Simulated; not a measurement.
# NMR shift of metallic HfGe2 from a Zeeman field

Wanted: spin susceptibility and spin part of the Knight shift of HfGe2, from the response to a Zeeman field.

Calculated with an electronic-structure code; DFT, PBE, plane-wave PAW, default files (PAW set soft_2), collinear spin, scalar-relativistic.

## 1. The structure

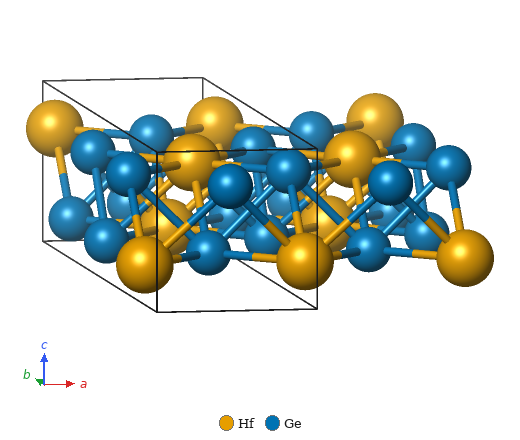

The starting structure, seen slightly off an axis (hafnium orange, germanium blue). 2×1×1 cells are drawn. This picture shows the conventional cell, with its axes. Some periodic images of atoms are drawn too.

The cell is an entry of the Crystallography Open Database; it need not be the form that is stable at ambient conditions.

## 2. Applying a field to the spins

A field acting on the spins alone polarises the electrons at the Fermi level, and through exchange the cores. The spin density that this leaves at a nucleus gives the contact field (2μ₀/3) μB ρ_s, and its ratio to B is the isotropic contact shift K; the spin-dipolar anisotropy is not included. The field, 400 T, is far above laboratory fields so that the moment stands clear of numerical noise; it splits the spins by 46 meV, against a smearing of 50 meV. The net moment comes from states near the Fermi level, so the mesh must be dense.

File input.yaml:

```yaml
crystal:
  lattice:
    - [1.9077, -7.502, 0.0]
    - [1.9077, 7.502, 0.0]
    - [0.0, 0.0, 3.7798]
  atoms:
    - { symbol: Hf, position: [0.106, 0.894, 0.25] }
    - { symbol: Hf, position: [0.894, 0.106, 0.75] }
    - { symbol: Ge, position: [0.441, 0.559, 0.25] }
    - { symbol: Ge, position: [0.559, 0.441, 0.75] }
    - { symbol: Ge, position: [0.75, 0.25, 0.25] }
    - { symbol: Ge, position: [0.25, 0.75, 0.75] }
kpoints:
  mp_grid: { grid: [9, 9, 9] }
scf:
  lower_state_search: "off"
  occupations: { method: fermi_dirac, width: 0.05 }
  convergence: { dr2_threshold: 1.0e-10 }
hamiltonian:
  xc: pbe
output:
  efg:
    contact_densities: true
    quadrupole_moments_barn: { Hf: 3.365, Ge: -0.196 }
  forces: false
  dos: { de: 0.02 }
  write_density: true
  write_potential: true
  elf: true
  volumetric_format: npy
magnetization:
  spin_polarized: true
  magnetic_field: 400
```

Command:

```bash
$ dft run input.yaml --threads 4 --pin off --max-ram 8192MiB --backend cpu --events-out ev --progress --plain --runs-dir out
```

Numbers of over 12 decimals in the logs are rounded to 6 here.

Log:

```text
[a pick of lines, long numbers rounded; other set-up, energy and force rows are left out]
Functional definition: PBE
Basis set: ecut = 420 eV, 2095 PW (Γ), FFT grids on a1+a2, a2, a3
Symmetry: 8 space group operations
k-points: 125 of 729
SCF iter   1: F=—  HF=-48628.949054 eV  |F-HF|=—  |Δ(HF+E_count)|=         —  Δρ=3.56e-2 (↑3.56e-2 ↓3.54e-2)  dr2=1.63e1  dr2_m=4.87e-5  M=0.035 μB ∫|m|=0.035 μB  β_m=1.00  ethr=3.10e-3  ⟨swp⟩=5.2  Hψ=49131  notcnv=0  defer=83
preconditioner: auto → Kerker (q_TF=auto, 2.727 Å⁻¹)  [metal: Δε(μ)=0.012 eV  Ē_g=19.690 eV  σ=0.050 eV  W_gap=0.06  n_scr=44 (ndim 8)  ℏωp=36.4 eV  f_vac=0.000  D(μ)=1.49/eV (n_scr^D=2)]
SCF iter   2: F=—  HF=-48627.043646 eV  |F-HF|=—  |Δ(HF+E_count)|=    1.91e0  Δρ=2.36e-2 (↑2.36e-2 ↓2.36e-2)  dr2=7.80e0  dr2_m=8.19e-6  M=0.049 μB ∫|m|=0.049 μB  β_m=1.00  ethr=3.10e-3  ⟨swp⟩=3.0  Hψ=32332  notcnv=0  defer=610
SCF iter   3: F=—  HF=-48622.482866 eV  |F-HF|=—  |Δ(HF+E_count)|=    4.56e0  Δρ=1.99e-2 (↑1.99e-2 ↓1.95e-2)  dr2=1.28e0  dr2_m=3.43e-1  M=3.616 μB ∫|m|=3.616 μB  ethr=3.10e-3  ⟨swp⟩=4.0  Hψ=29792  notcnv=0  defer=612
SCF iter   4: F=—  HF=-48625.181991 eV  |F-HF|=—  |Δ(HF+E_count)|=         —  Δρ=1.77e-2 (↑1.77e-2 ↓1.70e-2)  dr2=6.33e-1  dr2_m=2.61e-1  M=0.484 μB ∫|m|=0.530 μB  β_m=0.30  ethr=1.18e-3  ⟨swp⟩=2.3  Hψ=20663  notcnv=0  defer=705
SCF iter   5: F=—  HF=-48625.295280 eV  |F-HF|=—  |Δ(HF+E_count)|=   1.13e-1  Δρ=1.32e-2 (↑1.32e-2 ↓1.29e-2)  dr2=4.72e-1  dr2_m=1.42e-1  M=0.365 μB ∫|m|=0.403 μB  β_m=0.30  ethr=5.86e-4  ⟨swp⟩=1.0  Hψ=15557  notcnv=0  defer=705
SCF iter   6: F=—  HF=-48625.405070 eV  |F-HF|=—  |Δ(HF+E_count)|=   1.10e-1  Δρ=9.40e-3 (↑9.40e-3 ↓8.91e-3)  dr2=1.92e-2  dr2_m=7.65e-2  M=0.280 μB ∫|m|=0.312 μB  β_m=0.30  ethr=4.37e-4  ⟨swp⟩=2.9  Hψ=32095  notcnv=0  defer=707
SCF iter   7: F=—  HF=-48625.398622 eV  |F-HF|=—  |Δ(HF+E_count)|=   6.45e-3  Δρ=6.93e-3 (↑6.93e-3 ↓6.43e-3)  dr2=1.52e-2  dr2_m=4.12e-2  M=0.226 μB ∫|m|=0.251 μB  β_m=0.30  ethr=1.78e-5  ⟨swp⟩=2.2  Hψ=31605  notcnv=0  defer=595
SCF iter   8: F=—  HF=-48625.414827 eV  |F-HF|=—  |Δ(HF+E_count)|=   1.62e-2  Δρ=4.89e-3 (↑4.89e-3 ↓4.72e-3)  dr2=3.72e-3  dr2_m=2.23e-2  M=0.185 μB ∫|m|=0.204 μB  β_m=0.30  ethr=1.40e-5  ⟨swp⟩=2.0  Hψ=29065  notcnv=0  defer=595
SCF iter   9: F=—  HF=-48625.431678 eV  |F-HF|=—  |Δ(HF+E_count)|=   1.69e-2  Δρ=3.62e-3 (↑3.62e-3 ↓3.51e-3)  dr2=2.45e-3  dr2_m=1.22e-2  M=0.153 μB ∫|m|=0.167 μB  β_m=0.65  ethr=3.44e-6  ⟨swp⟩=2.5  Hψ=24983  notcnv=0  defer=595
SCF iter  10: F=—  HF=-48625.454474 eV  |F-HF|=—  |Δ(HF+E_count)|=   2.28e-2  Δρ=4.92e-4 (↑4.92e-4 ↓4.63e-4)  dr2=9.58e-4  dr2_m=8.48e-5  M=0.058 μB ∫|m|=0.059 μB  β_m=0.63  ethr=2.27e-6  ⟨swp⟩=2.0  Hψ=29945  notcnv=0  defer=595
SCF iter  11: F=—  HF=-48625.454413 eV  |F-HF|=—  |Δ(HF+E_count)|=         —  Δρ=2.81e-4 (↑2.81e-4 ↓2.40e-4)  dr2=2.45e-4  dr2_m=4.89e-5  M=0.043 μB ∫|m|=0.043 μB  β_m=0.63  ethr=8.87e-7  ⟨swp⟩=5.0  Hψ=35871  notcnv=0  defer=610
SCF iter  12: F=—  HF=-48625.454428 eV  |F-HF|=—  |Δ(HF+E_count)|=   1.44e-5  Δρ=1.67e-4 (↑1.67e-4 ↓1.41e-4)  dr2=1.56e-4  dr2_m=1.05e-5  M=0.046 μB ∫|m|=0.047 μB  β_m=0.65  ethr=2.27e-7  ⟨swp⟩=2.0  Hψ=22268  notcnv=0  defer=608
SCF iter  13: F=—  HF=-48625.454427 eV  |F-HF|=—  |Δ(HF+E_count)|=   3.11e-7  Δρ=7.91e-5 (↑7.91e-5 ↓6.73e-5)  dr2=5.60e-5  dr2_m=2.24e-6  M=0.048 μB ∫|m|=0.048 μB  β_m=0.66  ethr=1.44e-7  ⟨swp⟩=2.0  Hψ=29080  notcnv=0  defer=608
SCF iter  14: F=—  HF=-48625.454420 eV  |F-HF|=—  |Δ(HF+E_count)|=   7.61e-6  Δρ=2.97e-5 (↑2.97e-5 ↓2.96e-5)  dr2=1.16e-5  dr2_m=1.56e-7  M=0.050 μB ∫|m|=0.050 μB  β_m=0.83  ethr=5.19e-8  ⟨swp⟩=2.0  Hψ=22051  notcnv=0  defer=608
SCF iter  15: F=—  HF=-48625.454421 eV  |F-HF|=—  |Δ(HF+E_count)|=   1.03e-6  Δρ=6.68e-6 (↑4.70e-6 ↓6.68e-6)  dr2=3.61e-7  dr2_m=9.91e-9  M=0.050 μB ∫|m|=0.050 μB  β_m=0.86  ethr=1.08e-8  ⟨swp⟩=2.0  Hψ=22082  notcnv=0  defer=608
SCF iter  16: F=—  HF=-48625.454421 eV  |F-HF|=—  |Δ(HF+E_count)|=   1.53e-7  Δρ=5.06e-6 (↑5.06e-6 ↓4.16e-6)  dr2=6.57e-8  dr2_m=4.35e-9  M=0.050 μB ∫|m|=0.050 μB  β_m=0.79  ethr=3.34e-10  ⟨swp⟩=2.0  Hψ=29107  notcnv=0  defer=608
SCF iter  17: F=—  HF=-48625.454421 eV  |F-HF|=—  |Δ(HF+E_count)|=   5.25e-8  Δρ=2.06e-6 (↑1.96e-6 ↓2.06e-6)  dr2=1.16e-8  dr2_m=2.36e-9  M=0.050 μB ∫|m|=0.050 μB  β_m=0.89  ethr=6.08e-11  ⟨swp⟩=2.0  Hψ=29109  notcnv=0  defer=608
SCF iter  18: F=—  HF=-48625.454421 eV  |F-HF|=—  |Δ(HF+E_count)|=  6.11e-10  Δρ=3.25e-7 (↑3.08e-7 ↓3.25e-7)  dr2=2.03e-10  dr2_m=5.62e-11  M=0.050 μB ∫|m|=0.050 μB  β_m=0.94  ethr=1.07e-11  ⟨swp⟩=2.0  Hψ=29119  notcnv=0  defer=608
SCF iter  19: F=-48625.454421 eV  HF=-48625.454421 eV  |F-HF|=1.46e-11  |Δ(HF+E_count)|=  1.89e-10  Δρ=8.71e-8 (↑8.71e-8 ↓7.46e-8)  dr2=1.82e-11  dr2_m=3.02e-12  M=0.050 μB ∫|m|=0.050 μB  β_m=0.97  ethr=1.00e-12  ⟨swp⟩=7.5  Hψ=54272  notcnv=0
SCF iter  20: F=-48625.454421 eV  HF=-48625.454421 eV  |F-HF|=0.00e0  |Δ(HF+E_count)|=    0.00e0  Δρ=2.03e-8 (↑1.96e-8 ↓2.03e-8)  dr2=1.94e-12  dr2_m=6.27e-14  M=0.050 μB ∫|m|=0.050 μB  ethr=1.00e-12  ⟨swp⟩=2.0  Hψ=37169  notcnv=0
SCF converged after 20 iterations
Magnetization: 0.0498 μB (54.0249 up, 53.9751 down)
Absolute magnetization: 0.0499 μB (∫|ρ↑−ρ↓|, with the PAW one-centre terms)
Per-site moments (μB) at R_I (Å): [(0.00664804, 1.145260), (0.00664804, 1.145260), (0.00277643, 1.068231), (0.00277643, 1.068231), (0.0048941, 1.107702), (0.0048941, 1.107702)]
Free energy (F): -48625.454421 eV
Fermi energy:    16.489656 eV
--- PAW observables at the nuclei: V_zz in 10²¹ V/m², potentials from the cell's mean, atoms counted from 1 ---
  atom   1  Hf V_zz =    -2.117575   η = 0.3479   by run symmetry: allowed   C_q = -172.2972 MHz
            electrostatic potential = -14180.383833 V   contact ρ = 7528532.874386 e/Å³   contact ρ_s (e/Å³): all electrons +0.105048, valence +0.106241
  atom   2  Hf V_zz =    -2.117575   η = 0.3479   by run symmetry: allowed   C_q = -172.2972 MHz
            electrostatic potential = -14180.383833 V   contact ρ = 7528532.874386 e/Å³   contact ρ_s (e/Å³): all electrons +0.105048, valence +0.106241
  atom   3  Ge V_zz =   +13.080079   η = 0.4440   by run symmetry: allowed   C_q = -61.9899 MHz
            electrostatic potential = -4329.314165 V   contact ρ = 210257.351956 e/Å³   contact ρ_s (e/Å³): all electrons +0.013766, valence +0.013388
  atom   4  Ge V_zz =   +13.080079   η = 0.4440   by run symmetry: allowed   C_q = -61.9899 MHz
            electrostatic potential = -4329.314165 V   contact ρ = 210257.351956 e/Å³   contact ρ_s (e/Å³): all electrons +0.013766, valence +0.013388
  atom   5  Ge V_zz =   -11.061018   η = 0.0320   by run symmetry: allowed   C_q = +52.4210 MHz
            electrostatic potential = -4329.426957 V   contact ρ = 210257.674207 e/Å³   contact ρ_s (e/Å³): all electrons +0.326767, valence +0.321185
  atom   6  Ge V_zz =   -11.061018   η = 0.0320   by run symmetry: allowed   C_q = +52.4210 MHz
            electrostatic potential = -4329.426957 V   contact ρ = 210257.674207 e/Å³   contact ρ_s (e/Å³): all electrons +0.326767, valence +0.321185
--- Band table (eV; the first three rows and the last of 250) ---
  k-point 0 ↑: bands = ["-45.9945", "-45.9921", "-14.7304", "-14.6901", "-14.6810", "-14.6553", "-14.6510", "-14.6334", "-8.4531", "-8.3978", "-8.3547", "-8.3194", "-8.3149", "-8.2982", "-8.2663", "-8.2642", "-8.2603", "-8.2389", "-8.2179", "-8.2093", "-8.1626", "-8.1499", "-8.1477", "-8.0936", "-8.0727", "-8.0725", "-8.0303", "-8.0081", "3.5109", "4.0041", "4.0059", "4.0107", "4.0116", "4.0128", "4.0132", "4.0157",  [...]
  k-point 1 ↑: bands = ["-45.9942", "-45.9920", "-14.7280", "-14.6895", "-14.6809", "-14.6659", "-14.6512", "-14.6431", "-8.4489", "-8.3932", "-8.3451", "-8.3202", "-8.3174", "-8.2975", "-8.2655", "-8.2653", "-8.2582", "-8.2369", "-8.2174", "-8.2089", "-8.1578", "-8.1476", "-8.1457", "-8.0978", "-8.0752", "-8.0748", "-8.0337", "-8.0194", "3.6506", "4.0056", "4.0064", "4.0108", "4.0109", "4.0130", "4.0139", "4.0145",  [...]
  k-point 2 ↑: bands = ["-45.9935", "-45.9917", "-14.7228", "-14.6906", "-14.6880", "-14.6810", "-14.6661", "-14.6541", "-8.4362", "-8.3806", "-8.3255", "-8.3222", "-8.3162", "-8.2980", "-8.2794", "-8.2610", "-8.2414", "-8.2328", "-8.2156", "-8.2081", "-8.1450", "-8.1408", "-8.1399", "-8.1101", "-8.0825", "-8.0816", "-8.0516", "-8.0435", "3.9672", "4.0045", "4.0093", "4.0110", "4.0111", "4.0126", "4.0161", "4.0191",  [...]
  k-point 124 ↓: bands = ["-45.9424", "-45.9420", "-14.6863", "-14.6861", "-14.6324", "-14.6309", "-14.6252", "-14.6174", "-8.3435", "-8.3165", "-8.2951", "-8.2738", "-8.2689", "-8.2624", "-8.1945", "-8.1866", "-8.1704", "-8.1632", "-8.1614", "-8.1395", "-8.1104", "-8.1102", "-8.0712", "-8.0704", "-8.0584", "-8.0570", "-8.0541", "-8.0316", "4.0459", "4.0482", "4.0539", "4.0542", "4.0587", "4.0596", "4.0628", "4.0641" [...]
```

Wall time 71 s (4 threads of Arm Neoverse V1, shared host); peak memory 1.4 GiB.

The moment is 0.0498 μB a cell, a spin susceptibility of 11.6 × 10⁻⁶ emu per mole of atoms. With 7.769 T for 1 e/Å³:

```
 site  nucleus  contact shift (ppm)  from valence states  rest (mostly cores)
   Hf    177Hf                 2040                 2060                  -23
Ge(1)     73Ge                  267                  260                  7.3
Ge(2)     73Ge                 6350                 6240                  108
```

The split depends on the files: semicore shells that they treat as valence count in the first part.

## 3. Is the response linear?

The shift is a ratio that holds only while the moment grows in step with the field, so the field is doubled.

input.yaml, as its differences from that of step 2:

```diff
@@ -25,9 +25,4 @@
   forces: false
-  dos: { de: 0.02 }
-  write_density: true
-  write_potential: true
-  elf: true
-  volumetric_format: npy
 magnetization:
   spin_polarized: true
-  magnetic_field: 400
+  magnetic_field: 800
```

Log:

```text
[a pick of lines, long numbers rounded; other set-up, energy and force rows are left out]
[...]
Basis set: ecut = 420 eV, 2095 PW (Γ), FFT grids on a1+a2, a2, a3
[... 1 set-up line as in the run before ...]
k-points: 125 of 729
[...]
SCF converged after 20 iterations
Magnetization: 0.0974 μB (54.0487 up, 53.9513 down)
Absolute magnetization: 0.0976 μB (∫|ρ↑−ρ↓|, with the PAW one-centre terms)
Per-site moments (μB) at R_I (Å): [(0.013042, 1.145260), (0.013042, 1.145260), (0.0053895, 1.068231), (0.0053895, 1.068231), (0.00957751, 1.107702), (0.00957751, 1.107702)]
Free energy (F): -48625.456130 eV
Fermi energy:    16.488021 eV
[...]
atom   1  Hf V_zz =    -2.118841   η = 0.3420   by run symmetry: allowed   C_q = -172.4002 MHz
[...]
atom   2  Hf V_zz =    -2.118841   η = 0.3420   by run symmetry: allowed   C_q = -172.4002 MHz
[...]
atom   3  Ge V_zz =   +13.082565   η = 0.4464   by run symmetry: allowed   C_q = -62.0017 MHz
[...]
atom   4  Ge V_zz =   +13.082565   η = 0.4464   by run symmetry: allowed   C_q = -62.0017 MHz
[...]
atom   5  Ge V_zz =   -11.054909   η = 0.0316   by run symmetry: allowed   C_q = +52.3921 MHz
[...]
atom   6  Ge V_zz =   -11.054909   η = 0.0316   by run symmetry: allowed   C_q = +52.3921 MHz
[...]
```

Elapsed: 69 s, on 4 threads; peak memory 1.3 GiB.

The moment goes from 0.0498 to 0.0974 μB, a factor of 1.96, and the shift of Hf from 2040 to 1970 ppm. The response is not linear at these fields: Hf moves by -67 ppm, so the values depend on the field used.

## 4. How settled the numbers are

Each row names what differs in the settings from the first run, the PAW files staying the same unless named (PBE, default files (PAW set soft_2), mesh 9×9×9, fermi dirac smearing of 0.05 eV, cutoff 420 eV, 400 T). Shifts in ppm; times on 4 threads of Arm Neoverse V1, shared host.

```
         run  time  χ_s (10⁻⁶ emu/mol)    Hf  Ge(1)  Ge(2)
   first run  71 s                11.6  2040    267   6350
        50 T  63 s                11.7  2070    270   6410
cold 0.05 eV  63 s                17.0  3280    224   9800
  mesh 5×5×5  16 s                14.4  4280    423   3720
```

## 5. Outcome

| Quantity | Value |
| --- | --- |
| 177Hf contact shift | 2040 ppm |
| 73Ge contact shift, Ge(1) | 267 ppm |
| 73Ge contact shift, Ge(2) | 6350 ppm |
| spin susceptibility | 11.6 × 10⁻⁶ emu per mole of atoms |

What this shows: The spin part of the Knight shift is 2040 ppm on Hf, 267 ppm on Ge(1) and 6350 ppm on Ge(2) in the first run. For its size, with shifts under 60 ppm counted as 60, Hf moves most with the settings. Another form of smearing at the same width (cold) changes the shift of Hf by +61 %; it is narrower in effect than Fermi-Dirac smearing, so mesh noise enters. No row of the table has a finer mesh on this cell, so the value may still hold a sampling error; the coarser mesh 5×5×5 differs by +110 % on Hf. Over the rows of this table on the first cell the shift spans 2040 to 4280 ppm on Hf, 224 to 423 ppm on Ge(1) and 3720 to 9800 ppm on Ge(2). 1 further run of this session (failed, refused or on trial settings) is not shown. The orbital shift is left out; on d- and f-block metals such as Hf it can be large. Spin-orbit coupling is missing.

[Logs are printed without paths, hosts, clocks, repeated set-up lines and the standing remarks that a program may print on its own settings, such as how far it seeks lower states.]

[Hosts, paths, dates, database ids (printed as entryN), source tags and the programs' standing remarks are cut or masked in the printed files.]
